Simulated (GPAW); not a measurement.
# The K edge of Se beside the emission into the same level

Selenium (Se) (space group P3₂21, No. 154); a = 4.355 Å and c = 4.949 Å. The nearest neighbours of the Se atom in question are two Se at 2.32 Å. The Se K edge was computed with LDA in GPAW, from dipole transitions into the empty bands. The core level stays filled, so the final states are those of the ground state. Each line is drawn as a Gaussian of 2.33 eV full width that widens to 3.5 eV at 25 eV.

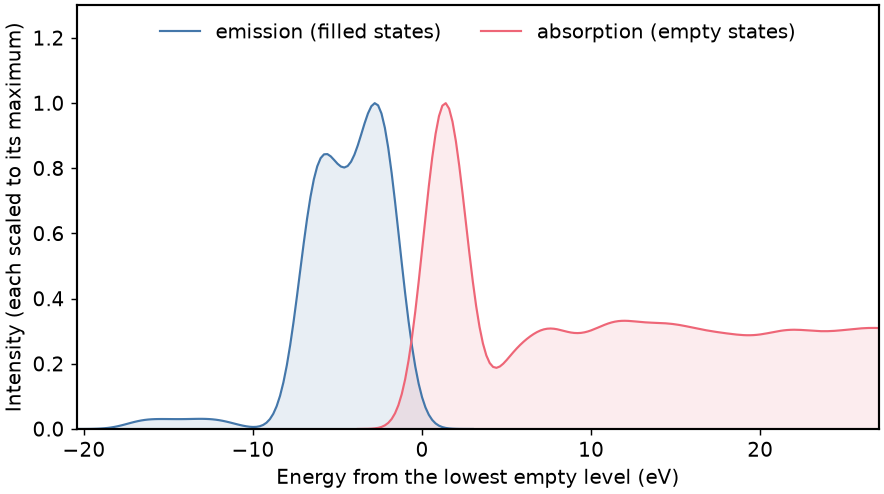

The emission is strongest 2.8 eV below the lowest empty level, the absorption 1.4 eV above it. Between them lies the band gap, 1.3 eV on the mesh used (too small, as usual with LDA). Both parts show p states of the Se atom: emission the filled ones, absorption the empty ones. The missing core hole would change the absorption, in the first few eV most of all.

Wall times of the underlying runs (GPAW, LDA, Se, 3 atoms, k-mesh 7×7×5, cutoff 430 eV), all on 4 MPI ranks of Arm Neoverse V2, shared host:

| run | spectrum's k-mesh | empty bands | wall time |
| --- | --- | --- | --- |
| SCF | – | – | 15 s |
| core-level spectrum | 5×5×4 | 52 | 32 s |
